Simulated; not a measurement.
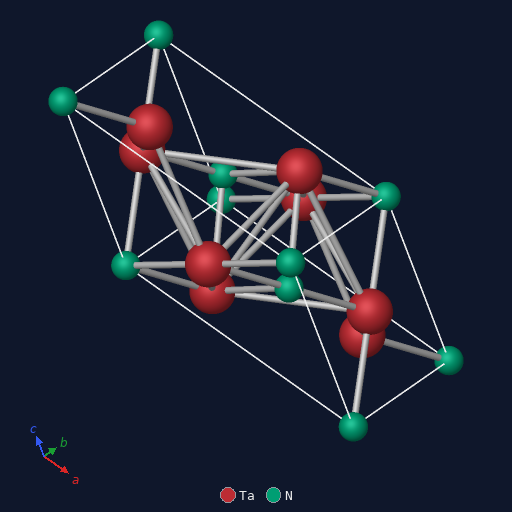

System: Ta₄N₃, space group I4/mmm (No. 139). The picture shows the cell.

Starting cell:
```yaml
crystal:
  lattice:
    - [-2.19009, 2.19009, 4.28994]
    - [2.19009, -2.19009, 4.28994]
    - [2.19009, 2.19009, -4.28994]
  atoms:
    - { symbol: Ta, position: [0.00000, 0.50000, 0.50000] }
    - { symbol: Ta, position: [0.26817, 0.26817, 0.00000] }
    - { symbol: Ta, position: [0.50000, 0.00000, 0.50000] }
    - { symbol: Ta, position: [0.73183, 0.73183, 0.00000] }
    - { symbol: N, position: [0.75000, 0.25000, 0.50000] }
    - { symbol: N, position: [0.00000, 0.00000, 0.00000] }
    - { symbol: N, position: [0.25000, 0.75000, 0.50000] }
```

Calculation: all atoms of one element of a crystal moved along a line, all else fixed, by plane-wave density functional theory with PAW datasets, free energies less that of the undisturbed cell; scalar-relativistic. Level: r2SCAN, no spin polarisation.

- wave cutoff: 500 eV
- k mesh: 12×12×12
- occupations: Gaussian
- smearing width: 0.15 eV
- k shift: (0, 0, 0) (mesh steps)
- start: relaxed
- moved element: Ta
- direction: (0, 0, −1) (Cartesian unit vector)

Describe the result: the energy change and force along the direction (sum over moved atoms) against displacement. The displacement takes the values −0.500, −0.250, 0.000, 0.375 Å.

The energy rises on both sides of the starting structure, which is therefore a minimum along this path. The energy change is 7.34 eV/cell at displacement −0.500 Å and 3.57 eV/cell at 0.375 Å; the lowest computed point is at displacement 0.000 Å (0.00 eV/cell). The force along the direction (sum over moved atoms) falls from 39.2 eV/Å at displacement −0.500 Å to −22.4 eV/Å at 0.375 Å, and changes sign near 0.00 Å.

```json
{"displacement (Å)": "-0.500", "energy change (eV/cell)": "7.34", "force along the direction (sum over moved atoms) (eV/Å)": "39.2"}
{"displacement (Å)": "-0.250", "energy change (eV/cell)": "1.46", "force along the direction (sum over moved atoms) (eV/Å)": "12.3"}
{"displacement (Å)": "0.000", "energy change (eV/cell)": "0.00", "force along the direction (sum over moved atoms) (eV/Å)": "0.0"}
{"displacement (Å)": "0.375", "energy change (eV/cell)": "3.57", "force along the direction (sum over moved atoms) (eV/Å)": "-22.4"}
```

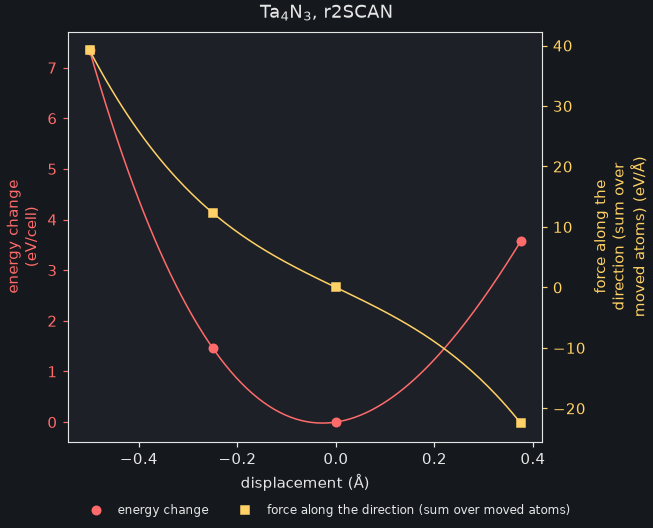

Note: atoms far too close at some points of the scan; no spin polarisation, a magnetic state may lie lower.

Run times: 4 of the runs behind this (r2SCAN single point; inputs of 7 atoms) needed 63 s to 1.7 min of wall time each, on 2 threads of Intel Xeon at 2.5 GHz (Skylake/Cascade Lake). Launch command: `dft run input.yaml --threads 2 --pin off --max-ram 5120MiB --backend cpu --events-out ev --progress --plain --runs-dir out`. The hosts were shared, and the program was a development build.
